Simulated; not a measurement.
# Electronic density of states of Cu₃Pt

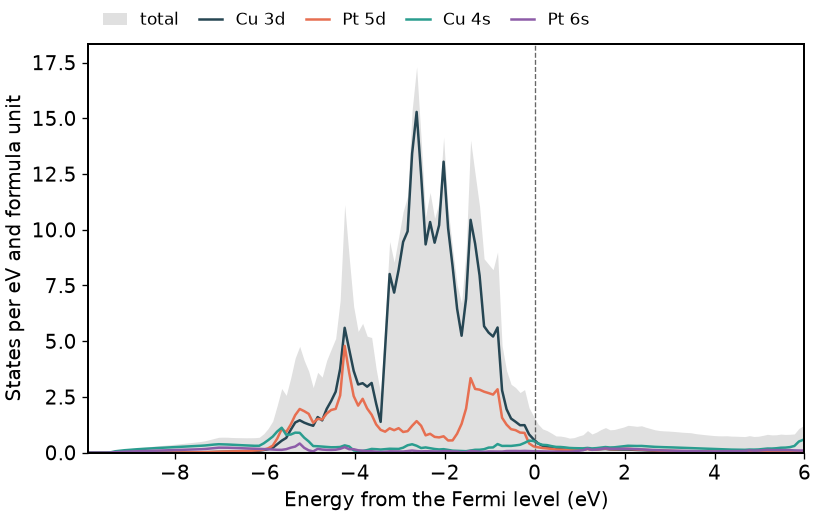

Cu₃Pt, cubic, space group Pm3̄m (No. 221), with a = 3.710 Å. Calculated with the r²SCAN functional (a plane-wave cutoff of 500 eV and 10 × 10 × 10 k-points); the density of states was taken on 14 × 14 × 14 k-points. Zero is the Fermi level. Much of the empty weight without a curve is what the projection leaves unassigned; the run counts them as Cu 4p and Pt 6p, though other empty shells have a part in them.

At the Fermi level the density of states is 1.6 states per eV and formula unit, a mix of Cu 3d (38 %), Cu 4s (26 %) and Pt 5d (23 %). In the bands from −9.3 to 0 eV the Cu 3d states hold 9.8 electrons per atom, on average at −2.5 eV. The tallest filled peak in the plot stands near −2.6 eV and is mainly Cu 3d (88 %).

The run has no spin–orbit coupling, which matters for Pt.

Measured cost: 9.9 s on 4 threads of AMD EPYC 7R13 (Zen 3), shared host (SCF, states at listed k-points, bands and DOS, r2SCAN, Cu3Pt, 4 atoms, k-mesh 10×10×10, cutoff 500 eV, dense mesh 14×14×14).
